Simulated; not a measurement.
# Heat capacity of CuI from its phonons

Marshite (CuI), cubic, space group F4̄3m (No. 216), with a = 5.862 Å. The phonons behind the curve were computed with LDA by linear response on a 4 × 4 × 4 mesh of wavevectors (a plane-wave cutoff of 420 eV and 8 × 8 × 8 k-points), at the computed lattice constants.

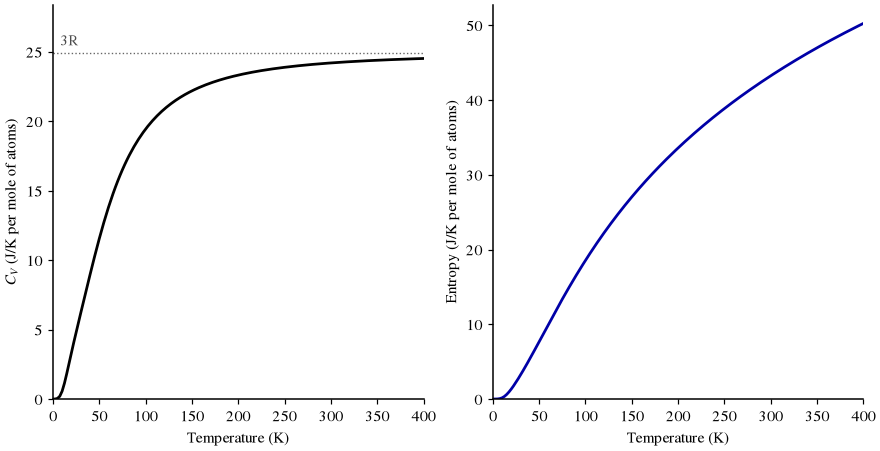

At 300 K the heat capacity is 24.2 J/K per mole of atoms, 97 % of the classical 3R = 24.9. It passes half of the classical value at 54 K. The highest phonon frequency is 171 cm⁻¹, which corresponds to 246 K: far below that temperature the stiffest modes are hardly excited. The vibrational entropy at 300 K is 43.2 J/K per mole of atoms. The calculation is harmonic and at constant volume, so a measured heat capacity at constant pressure lies somewhat higher at high temperature.

Measured cost: 2.3 min on 4 threads of Arm Neoverse V2, shared host (DFPT phonons, LDA, CuI, 2 atoms, k-mesh 8×8×8, cutoff 420 eV, q-mesh 4×4×4).
